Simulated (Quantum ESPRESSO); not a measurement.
# Sn K ELNES/XANES of SnP (Fm-3m) from DFT, part 3 of 3

What does one-electron theory with a core hole give for the Sn K edge of SnP (Fm-3m)?

Quantum ESPRESSO 7.5; X-ray absorption near-edge structure, plane-wave PAW LDA, one-electron final states by a Lanczos continued fraction.

So far. Step 3 (Spectrum without a core hole, Sn atom 1): Main maxima below 30 eV (height): 7.3 eV (1.10) and 17.5 eV (1.03). A K edge sees empty p states on the absorber. Step 7 (Spectrum with XCH, Sn atom 1): Main maxima below 30 eV (height): 5.4 eV (1.10). 

## Step 9: Supercell with FCH, Sn atom 1

Level of this step: plane-wave PAW DFT, LDA, scalar-relativistic, self-consistent field (Quantum ESPRESSO).

The holes are 5.6 Å apart. The excited electron is left out and a uniform background balances the charge.

Changed against the first core-hole run: core hole to FCH.

Contents of scf.in:

```
&control
   calculation='scf', prefix='x', pseudo_dir='../pp', outdir='tmp', tprnfor=.true.
/
&system
   ibrav=0, nat=8, ntyp=3, nbnd=47
   ecutwfc=47, ecutrho=280
   occupations='smearing', smearing='mv', degauss=0.015
   tot_charge=1
/
&electrons
   conv_thr=8.0e-08, electron_maxstep=120
   mixing_beta=0.5
/
ATOMIC_SPECIES
Sn0 1.0 Sn.lda-dn-kjpaw-1sch.UPF
Sn 1.0 Sn.lda-dn-kjpaw.UPF
P 1.0 P.lda-nl-kjpaw.UPF
CELL_PARAMETERS angstrom
  0.00000000 0.00000000 5.55867269
  5.55867269 0.00000000 0.00000000
  0.00000000 5.55867269 0.00000000
ATOMIC_POSITIONS crystal
Sn0  0.50000000 0.50000000 0.50000000
Sn   0.50000000 0.00000000 0.00000000
Sn   0.00000000 0.00000000 0.50000000
Sn   0.00000000 0.50000000 0.00000000
P    0.00000000 0.00000000 0.00000000
P    0.00000000 0.50000000 0.50000000
P    0.50000000 0.50000000 0.00000000
P    0.50000000 0.00000000 0.50000000
K_POINTS automatic
5 5 5 0 0 0
```

Launch:

```bash
> OMP_NUM_THREADS=1 mpirun --oversubscribe --bind-to none -np 4 pw.x -nk 4 -in scf.in > scf.out
```

Output:

```text
     [... banner and references ...]
[banner, memory and clock lines left out]
using ibrav=0 with symmetry is DISCOURAGED, use correct ibrav instead

     G-vector sticks info

     bravais-lattice index     =            0
     lattice parameter (alat)  =      10.5044  a.u.
     unit-cell volume          =    1159.0706 (a.u.)^3
     number of atoms/cell      =            8
     number of atomic types    =            3
     number of electrons       =        76.00
     number of Kohn-Sham states=           47
     kinetic-energy cutoff     =      47.0000  Ry
     charge density cutoff     =     280.0000  Ry
     scf convergence threshold =      8.0E-08
     mixing beta               =       0.5000
     number of iterations used =            8  plain     mixing
     Exchange-correlation= SLA  PZ   NOGX NOGC
                           (   1   1   0   0   0   0   0)

     celldm(1)=  10.504369  celldm(2)=   0.000000  celldm(3)=   0.000000
     celldm(4)=   0.000000  celldm(5)=   0.000000  celldm(6)=   0.000000

     crystal axes: (cart. coord. in units of alat)
               a(1) = (   0.000000   0.000000   1.000000 )
               a(2) = (   1.000000   0.000000   0.000000 )
               a(3) = (   0.000000   1.000000   0.000000 )

     reciprocal axes: (cart. coord. in units 2 pi/alat)
               b(1) = (  0.000000  0.000000  1.000000 )
               b(2) = (  1.000000  0.000000  0.000000 )
               b(3) = (  0.000000  1.000000  0.000000 )

     PseudoPot. #1 for Sn:     Pseudo is Projector augmented-wave + core cor, Zval = 15.0

     PseudoPot. #2 for Sn:     Pseudo is Projector augmented-wave + core cor, Zval = 14.0

[...]
iteration #  9     ecut=    47.00 Ry     beta= 0.50
     Davidson diagonalization with overlap
     ethr =  2.04E-10,  avg # of iterations =  2.0

     End of self-consistent calculation

          k = 0.0000 0.0000 0.0000 (  6355 PWs)   bands (ev):

   -19.3620 -19.3620 -19.3505 -19.3505 -19.3505 -11.3038 -11.3038 -11.3027
   -11.2522 -11.2522 -11.2522 -11.2509 -11.2369 -11.2369 -11.2369 -11.2362
   -11.2362 -11.1939 -11.1939 -11.1939  -3.2047  -0.1285   0.0139   0.0139
     3.3636   3.9424   3.9424   3.9424   4.8370   4.8370   6.4509   6.4509
     6.4509   6.7132   6.7132   6.7132   7.9960   8.8361   8.8361   8.8361
    12.6882  12.6882  12.6882  15.4212  15.4212  15.4212  15.9183

     [... bands of 9 further k-points ...]

     the Fermi energy is    10.0182 ev

!    total energy              =   -1931.98554534 Ry
     total all-electron energy =    -49952.187666 Ry
     estimated scf accuracy    <          5.1E-09 Ry
     smearing contrib. (-TS)   =       0.00029031 Ry
     internal energy E=F+TS    =   -1931.98583565 Ry

     The total energy is F=E-TS. E is the sum of the following terms:
     one-electron contribution =    -222.60430165 Ry
     hartree contribution      =     166.79340035 Ry
     xc contribution           =    -208.10863151 Ry
     ewald contribution        =    -457.46481804 Ry
     one-center paw contrib.   =   -1210.60148481 Ry

     convergence has been achieved in   9 iterations

     Forces acting on atoms (cartesian axes, Ry/au):

     atom    1 type  1   force =     0.00000000    0.00000000    0.00000000
     atom    2 type  2   force =     0.00000000    0.00000000    0.00000000
     atom    3 type  2   force =     0.00000000    0.00000000    0.00000000
[...]
atom    7 type  3   force =     0.00000000    0.00000000    0.00000000
     atom    8 type  3   force =     0.00000000    0.00000000    0.00000000

     Total force =     0.000000     Total SCF correction =     0.000000

     XML data file, charge density, pseudopotentials, collected wavefunctions
```

It took 17 s on 4 MPI ranks of Intel Xeon Platinum 8488C (Sapphire Rapids), shared host; peak memory 0.21 GiB.

Energy with the hole: -679634.136 eV, cores included.

## Step 10: Spectrum with FCH, Sn atom 1

Changed against the first core-hole run: core hole to FCH.

Contents of xspectra.in:

```
&input_xspectra
   calculation='xanes_dipole', edge='K'
   prefix='x', outdir='tmp', xiabs=1, xe0=10.0182
   xonly_plot=.false., x_save_file='xanes.sav'
   xniter=3000, xcheck_conv=20, xerror=0.005
   xcoordcrys=.false., xepsilon(1)=1, xepsilon(2)=0, xepsilon(3)=0
/
&plot
   xnepoint=501, xemin=-10, xemax=70, terminator=.true., cut_occ_states=.true.
   xgamma=0.4
/
&pseudos
   filecore='../Sn.wfc'
/
&cut_occ
   cut_desmooth=0.1, cut_stepl=0.05, cut_stepu=0.05, cut_ierror=1e-5
/
4 4 4 0 0 0
```

Launch:

```bash
> OMP_NUM_THREADS=1 mpirun --oversubscribe --bind-to none -np 4 xspectra.x -nk 4 -in xspectra.in > xspectra.out
```

Output:

```text
     [... banner and references ...]
Reading input_file

     calculation: xanes_dipole

     xepsilon  [cartesian coordinates]:   1.000000   0.000000   0.000000

     xonly_plot: FALSE
        => complete calculation: Lanczos + spectrum plot

     filecore (core-wavefunction file): ../Sn.wfc

     main plot parameters:
        cut_occ_states: TRUE
        gamma_mode:  constant
        -> using xgamma [eV]:  0.40
        xemin [eV]: -10.00
        xemax [eV]:  70.00
        xnepoint:  501
        xe0 [eV]:  10.018200 (energy zero read in input file)

[...]
x_save_file name:
     ->  xanes.sav
     x_save_file version:  2

     ... End STEP 1 ...

     ... Begin STEP 2 ...

     The spectrum is calculated using the following parameters:
        xe0 [eV]:   10.0182
        the occupied states are elimintate from the spectrum
        xemin [eV]: -10.00
        xemax [eV]:  70.00
        xnepoint:  501
        constant broadening parameter [eV]:    0.400
        Core level energy [eV]: -0.2920E+05
         (from electron binding energy of neutral atoms in X-ray data booklet)

     Cross-section successfully written in xanes.dat

     ... End STEP 2 ...

                                END JOB XSpectra
```

Elapsed: 30 s, on 4 MPI ranks; peak memory 0.15 GiB.

```csv
E (eV),first run,this run
-2.0,0.47,0.50
-1.0,0.57,0.61
0.0,0.69,0.72
1.0,0.81,0.84
2.0,0.93,0.95
3.0,1.02,1.03
4.0,1.08,1.09
5.0,1.10,1.11
6.0,1.10,1.11
7.0,1.07,1.09
8.0,1.04,1.05
9.0,1.02,1.02
10.0,1.00,1.00
11.0,1.00,0.99
12.0,0.99,0.98
13.0,1.00,0.98
14.0,1.00,0.98
15.0,1.00,0.99
16.0,1.01,0.99
17.0,1.01,0.99
18.0,1.00,0.98
19.0,0.98,0.97
20.0,0.96,0.95
21.0,0.95,0.93
22.0,0.94,0.92
23.0,0.94,0.92
24.0,0.96,0.93
25.0,0.98,0.95
26.0,1.01,0.98
27.0,1.04,1.01
28.0,1.06,1.03
29.0,1.07,1.05
30.0,1.09,1.06
31.0,1.10,1.07
32.0,1.11,1.08
```

Against the first run the r.m.s. difference is 2 %. The highest intensity below 24 eV stays at 5.4 eV.

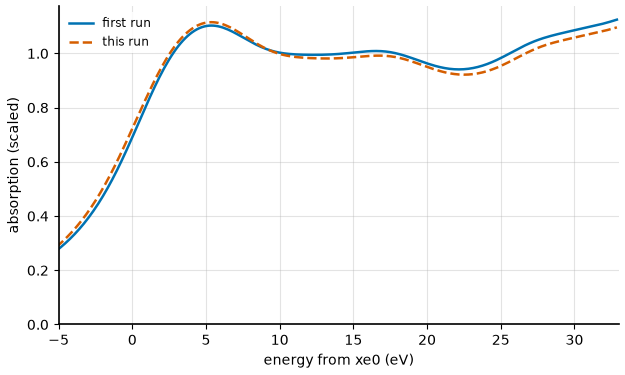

The effect of the change (core hole to FCH).

The photon energy of the zero moves by -0.16 eV.

## Step 11: Cell without a hole, the energy reference

The cell and mesh change for the next run, so it gets a reference energy of its own.

Contents of scf.in:

```
&control
   calculation='scf', prefix='x', pseudo_dir='../pp', outdir='tmp', tprnfor=.true.
/
&system
   ibrav=0, nat=2, ntyp=2, nbnd=14
   ecutwfc=47, ecutrho=280
   occupations='smearing', smearing='mv', degauss=0.015
/
&electrons
   conv_thr=2.0e-08, electron_maxstep=120
   mixing_beta=0.5
/
ATOMIC_SPECIES
Sn 1.0 Sn.lda-dn-kjpaw.UPF
P 1.0 P.lda-nl-kjpaw.UPF
CELL_PARAMETERS angstrom
  0.00000000 2.77933635 2.77933635
  2.77933635 0.00000000 2.77933635
  2.77933635 2.77933635 0.00000000
ATOMIC_POSITIONS crystal
Sn   0.50000000 0.50000000 0.50000000
P    0.00000000 0.00000000 0.00000000
K_POINTS automatic
8 8 8 0 0 0
```

Launch:

```bash
> OMP_NUM_THREADS=1 mpirun --oversubscribe --bind-to none -np 4 pw.x -nk 4 -in scf.in > scf.out
```

Output:

```text
     [... banner and references ...]
[banner, memory and clock lines left out]
using ibrav=0 with symmetry is DISCOURAGED, use correct ibrav instead

     G-vector sticks info

     bravais-lattice index     =            0
     lattice parameter (alat)  =       7.4277  a.u.
     unit-cell volume          =     289.7677 (a.u.)^3
     number of atoms/cell      =            2
     number of atomic types    =            2
[...]
ewald contribution        =    -110.98402199 Ry
     one-center paw contrib.   =    -310.74752237 Ry

     convergence has been achieved in   7 iterations

     Forces acting on atoms (cartesian axes, Ry/au):

     atom    1 type  1   force =    -0.00000000    0.00000000   -0.00000000
     atom    2 type  2   force =     0.00000000   -0.00000000    0.00000000

     Total force =     0.000000     Total SCF correction =     0.000000

     XML data file, charge density, pseudopotentials, collected wavefunctions
[key lines of the parts left out:]
!    total energy              =    -484.61400861 Ry
the Fermi energy is     9.9870 ev
```

Elapsed: 4 s, on 4 MPI ranks; peak memory 0.08 GiB.

## Step 12: Cell with XCH, Sn atom 1

A smaller cell brings the holes closer; here they are 3.9 Å apart.

Changed against the first core-hole run: supercell atoms from 8 to 2.

Edit scf.in of step 11 so:

```diff
@@ -13,3 +13,3 @@
 ATOMIC_SPECIES
-Sn 1.0 Sn.lda-dn-kjpaw.UPF
+Sn0 1.0 Sn.lda-dn-kjpaw-1sch.UPF
 P 1.0 P.lda-nl-kjpaw.UPF
@@ -20,3 +20,3 @@
 ATOMIC_POSITIONS crystal
-Sn   0.50000000 0.50000000 0.50000000
+Sn0  0.50000000 0.50000000 0.50000000
 P    0.00000000 0.00000000 0.00000000
```

Output:

```text
     [... banner and references ...]
[banner, memory and clock lines left out]
using ibrav=0 with symmetry is DISCOURAGED, use correct ibrav instead

     G-vector sticks info

     bravais-lattice index     =            0
     lattice parameter (alat)  =       7.4277  a.u.
     unit-cell volume          =     289.7677 (a.u.)^3
     number of atoms/cell      =            2
     number of atomic types    =            2
[...]
ewald contribution        =    -124.67911674 Ry
     one-center paw contrib.   =    -278.41868688 Ry

     convergence has been achieved in   7 iterations

     Forces acting on atoms (cartesian axes, Ry/au):

     atom    1 type  1   force =    -0.00000000   -0.00000000    0.00000000
     atom    2 type  2   force =     0.00000000    0.00000000   -0.00000000

     Total force =     0.000000     Total SCF correction =     0.000000

     XML data file, charge density, pseudopotentials, collected wavefunctions
[key lines of the parts left out:]
!    total energy              =    -477.40240182 Ry
the Fermi energy is    10.8571 ev
```

The job ended after 3.9 s (4 MPI ranks; peak memory 0.08 GiB).

## Step 13: Spectrum with XCH, Sn atom 1

Changed against the first core-hole run: supercell atoms from 8 to 2.

Edit xspectra.in of step 10 so:

```diff
@@ -2,3 +2,3 @@
    calculation='xanes_dipole', edge='K'
-   prefix='x', outdir='tmp', xiabs=1, xe0=10.0182
+   prefix='x', outdir='tmp', xiabs=1, xe0=10.8571
    xonly_plot=.false., x_save_file='xanes.sav'
@@ -17,2 +17,2 @@
 /
-4 4 4 0 0 0
+7 7 7 0 0 0
```

Launch:

```bash
> OMP_NUM_THREADS=1 mpirun --oversubscribe --bind-to none -np 4 xspectra.x -nk 4 -in xspectra.in > xspectra.out
```

Output:

```text
     [... banner and references ...]
Reading input_file

     calculation: xanes_dipole

     xepsilon  [cartesian coordinates]:   1.000000   0.000000   0.000000

     xonly_plot: FALSE
        => complete calculation: Lanczos + spectrum plot

     filecore (core-wavefunction file): ../Sn.wfc

     main plot parameters:
        cut_occ_states: TRUE
        gamma_mode:  constant
        -> using xgamma [eV]:  0.40
        xemin [eV]: -10.00
        xemax [eV]:  70.00
        xnepoint:  501
        xe0 [eV]:  10.857100 (energy zero read in input file)

[...]
x_save_file name:
     ->  xanes.sav
     x_save_file version:  2

     ... End STEP 1 ...

     ... Begin STEP 2 ...

     The spectrum is calculated using the following parameters:
        xe0 [eV]:   10.8571
        the occupied states are elimintate from the spectrum
        xemin [eV]: -10.00
        xemax [eV]:  70.00
        xnepoint:  501
        constant broadening parameter [eV]:    0.400
        Core level energy [eV]: -0.2920E+05
         (from electron binding energy of neutral atoms in X-ray data booklet)

     Cross-section successfully written in xanes.dat

     ... End STEP 2 ...

                                END JOB XSpectra
```

It took 20 s on 4 MPI ranks; peak memory 0.08 GiB.

These settings depart from the first run's and aren't meant as converged.

Against the first run the r.m.s. difference is 1 %. The highest intensity below 24 eV stays at 5.4 eV.

```csv
E (eV),first run,this run
-2.0,0.47,0.50
-0.5,0.63,0.66
1.0,0.81,0.84
2.5,0.98,0.99
4.0,1.08,1.08
5.5,1.10,1.11
7.0,1.07,1.08
8.5,1.03,1.04
10.0,1.00,1.00
11.5,1.00,0.98
13.0,1.00,0.98
14.5,1.00,0.99
16.0,1.01,1.00
17.5,1.00,0.99
19.0,0.98,0.97
20.5,0.95,0.94
22.0,0.94,0.94
23.5,0.95,0.95
25.0,0.98,0.99
26.5,1.03,1.03
28.0,1.06,1.05
29.5,1.08,1.06
31.0,1.10,1.07
```

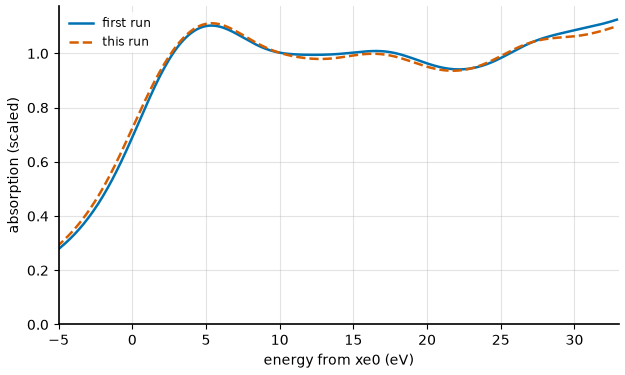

This run beside the first core-hole run.

## Step 14: Supercell with XCH, Sn atom 1

This attempt departs from the first core-hole run: mixing parameter to 1.5 and limit of SCF steps to 50.

Contents of scf.in:

```
&control
   calculation='scf', prefix='x', pseudo_dir='../pp', outdir='tmp', tprnfor=.true.
/
&system
   ibrav=0, nat=8, ntyp=3, nbnd=48
   ecutwfc=47, ecutrho=280
   occupations='smearing', smearing='mv', degauss=0.015
/
&electrons
   conv_thr=8.0e-08, electron_maxstep=50
   mixing_beta=1.5
/
ATOMIC_SPECIES
Sn0 1.0 Sn.lda-dn-kjpaw-1sch.UPF
Sn 1.0 Sn.lda-dn-kjpaw.UPF
P 1.0 P.lda-nl-kjpaw.UPF
CELL_PARAMETERS angstrom
  0.00000000 0.00000000 5.55867269
  5.55867269 0.00000000 0.00000000
  0.00000000 5.55867269 0.00000000
ATOMIC_POSITIONS crystal
Sn0  0.50000000 0.50000000 0.50000000
Sn   0.50000000 0.00000000 0.00000000
Sn   0.00000000 0.00000000 0.50000000
Sn   0.00000000 0.50000000 0.00000000
P    0.00000000 0.00000000 0.00000000
P    0.00000000 0.50000000 0.50000000
P    0.50000000 0.50000000 0.00000000
P    0.50000000 0.00000000 0.50000000
K_POINTS automatic
5 5 5 0 0 0
```

Launch:

```bash
> OMP_NUM_THREADS=1 mpirun --oversubscribe --bind-to none -np 4 pw.x -nk 4 -in scf.in > scf.out
```

Output:

```text
     [... banner and references ...]
[banner, memory and clock lines left out]
using ibrav=0 with symmetry is DISCOURAGED, use correct ibrav instead

     G-vector sticks info

     bravais-lattice index     =            0
     lattice parameter (alat)  =      10.5044  a.u.
     unit-cell volume          =    1159.0706 (a.u.)^3
     number of atoms/cell      =            8
     number of atomic types    =            3
[...]
atom    1 type  1   force =     0.00000000    0.00000000    0.00000000
     atom    2 type  2   force =     0.00000000    0.00000000    0.00000000
     atom    3 type  2   force =     0.00000000    0.00000000    0.00000000
[...]
atom    7 type  3   force =     0.00000000    0.00000000    0.00000000
     atom    8 type  3   force =     0.00000000    0.00000000    0.00000000

     Total force =     0.000000     Total SCF correction =     0.000000

     XML data file, charge density, pseudopotentials, collected wavefunctions
[key lines of the parts left out:]
!    total energy              =   -1931.23720422 Ry
the Fermi energy is    10.2960 ev
convergence has been achieved in  11 iterations
```

Elapsed: 20 s, on 4 MPI ranks; peak memory 0.22 GiB; 81 s of CPU time.

The risk here was that mixing_beta is above one, yet the run reaches the same energy as before to within 5 meV: the setting changed the path, not the result.

## Step 15: Spectrum with XCH, Sn atom 1

Another set-up is tried: mixing parameter to 1.5 and limit of SCF steps to 50.

Edit xspectra.in of step 13 so:

```diff
@@ -2,3 +2,3 @@
    calculation='xanes_dipole', edge='K'
-   prefix='x', outdir='tmp', xiabs=1, xe0=10.8571
+   prefix='x', outdir='tmp', xiabs=1, xe0=10.296
    xonly_plot=.false., x_save_file='xanes.sav'
@@ -17,2 +17,2 @@
 /
-7 7 7 0 0 0
+3 3 3 0 0 0
```

Launch:

```bash
> OMP_NUM_THREADS=1 mpirun --oversubscribe --bind-to none -np 4 xspectra.x -nk 4 -in xspectra.in > xspectra.out
```

Output:

```text
     [... banner and references ...]
Reading input_file

     calculation: xanes_dipole

     xepsilon  [cartesian coordinates]:   1.000000   0.000000   0.000000

     xonly_plot: FALSE
        => complete calculation: Lanczos + spectrum plot

     filecore (core-wavefunction file): ../Sn.wfc

     main plot parameters:
        cut_occ_states: TRUE
        gamma_mode:  constant
        -> using xgamma [eV]:  0.40
        xemin [eV]: -10.00
        xemax [eV]:  70.00
        xnepoint:  501
        xe0 [eV]:  10.296000 (energy zero read in input file)

[...]
x_save_file name:
     ->  xanes.sav
     x_save_file version:  2

     ... End STEP 1 ...

     ... Begin STEP 2 ...

     The spectrum is calculated using the following parameters:
        xe0 [eV]:   10.2960
        the occupied states are elimintate from the spectrum
        xemin [eV]: -10.00
        xemax [eV]:  70.00
        xnepoint:  501
        constant broadening parameter [eV]:    0.400
        Core level energy [eV]: -0.2920E+05
         (from electron binding energy of neutral atoms in X-ray data booklet)

     Cross-section successfully written in xanes.dat

     ... End STEP 2 ...

                                END JOB XSpectra
```

Wall time 15 s (4 MPI ranks); peak memory 0.15 GiB; 60 s of CPU time.

The field is the same as before. This run also has another mesh (3×3×3 against 4×4×4), so the 3 % r.m.s. difference can't be laid on the changed setting alone. The highest intensity below 24 eV goes from 5.4 eV (1.10) to 5.2 eV (1.11).

## Step 16: With and without the hole

Both curves are counted from their own zero, so only the shift of weight within the empty states shows.

```csv
E (eV),no hole,XCH
-2.0,0.43,0.47
-1.0,0.52,0.57
0.0,0.62,0.69
1.0,0.73,0.81
2.0,0.84,0.93
3.0,0.93,1.02
4.0,1.00,1.08
5.0,1.05,1.10
6.0,1.08,1.10
7.0,1.10,1.07
8.0,1.09,1.04
9.0,1.08,1.02
10.0,1.06,1.00
11.0,1.04,1.00
12.0,1.03,0.99
13.0,1.02,1.00
14.0,1.01,1.00
15.0,1.02,1.00
16.0,1.02,1.01
17.0,1.03,1.01
18.0,1.03,1.00
19.0,1.02,0.98
20.0,1.00,0.96
21.0,0.98,0.95
22.0,0.96,0.94
23.0,0.94,0.94
24.0,0.94,0.96
25.0,0.95,0.98
26.0,0.97,1.01
27.0,1.00,1.04
28.0,1.02,1.06
29.0,1.04,1.07
30.0,1.05,1.09
31.0,1.05,1.10
32.0,1.06,1.11
```

With each curve scaled to its own mean, the area from −2 to 6 eV with the hole is 7.0 against 6.5, and the centre of weight from −1 to 20 eV moves by -0.2 eV (first and strongest maxima below 20 eV: 7.3 eV (1.10) and 17.5 eV (1.03) without the hole, 5.4 eV (1.10) with it), a small effect on these measures.

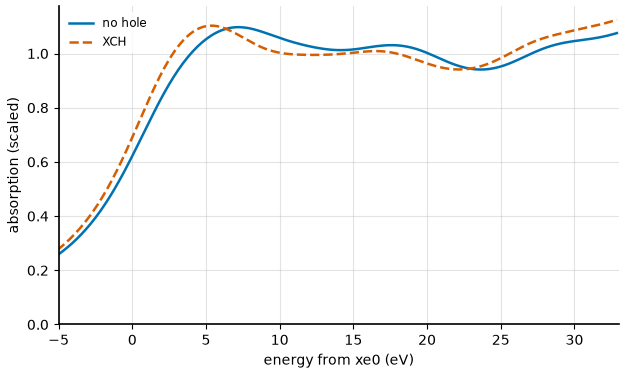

The Sn K edge with and without the core hole, each from its own zero; the highest intensity below 24 eV lies at 5.4 eV with the hole.

## Step 17: Runs not followed above

These runs aren't followed: redraws of a spectrum that repeat one shown, runs with a planted fault or a state judged unsound, or a program's part that gave no sound spectrum.

| program | step | status | elapsed |
| --- | --- | --- | --- |
| Quantum ESPRESSO | no core hole, redrawn | converged | 4.3 s |
| Quantum ESPRESSO | spectrum with XCH, redrawn | converged | 1.5 s |

## Step 18: What came out

| Item | Value |
| --- | --- |
| absorber and edge | Sn K, atom 1 of the ground-state input (counted from 1) |
| surroundings | 6 P at 2.78 Å (octahedral, site symmetry m-3m) |
| highest intensity below 24 eV | 5.4 eV above the zero, height 1.10 |

In words: The Sn K edge of atom 1, with 6 P at 2.78 Å (octahedral, site symmetry m-3m), has its highest intensity of the first 24 eV at 5.4 eV above the zero, 1.1 times the mean level of the first 20 eV (Lorentzian half width 4.25 eV (not a setting of the program: the run's 0.4 eV curve was folded afterwards with a further Lorentzian)). With each curve scaled to its own mean, the area from −2 to 6 eV with the hole is 7.0 against 6.5, and the centre of weight from −1 to 20 eV moves by -0.2 eV (first and strongest maxima below 20 eV: 7.3 eV (1.10) and 17.5 eV (1.03) without the hole, 5.4 eV (1.10) with it), a small effect on these measures. Changing the core hole to FCH alters the shape by 2 % r.m.s., so the result is insensitive to this choice. A cell with holes 3.9 Å apart changes the curve by 1 % r.m.s. (1 % after the best shift). The primitive cell holds an odd number of electrons, so a spin-paired run has to come out metallic; that is right for a metal, but some such compounds are magnetic or distorted insulators. The holes are only 5.6 Å apart, so the shape is probably not converged with cell size; no larger cell was run here. The structure is a computed Materials Project entry and may be a hypothetical form.

[Banner, clock and machine lines of the logs are left out without a mark of their own.]

[Logs are printed without paths, hosts, clocks, repeated set-up lines and the standing remarks that a program may print on its own settings, such as how far it seeks lower states.]

[Hosts, paths, dates, database ids (printed as entryN), source tags and the programs' standing remarks are cut or masked in the printed files.]

[Lists of maxima count a maximum above −3 eV only where it reaches 4 % of the highest in the window and stands out from its surroundings by 2 % of it (1.5 % where it reaches 55 %); shoulders and weaker maxima are passed over, and of the rest the first, up to two pre-edge ones and the few strongest are named.]
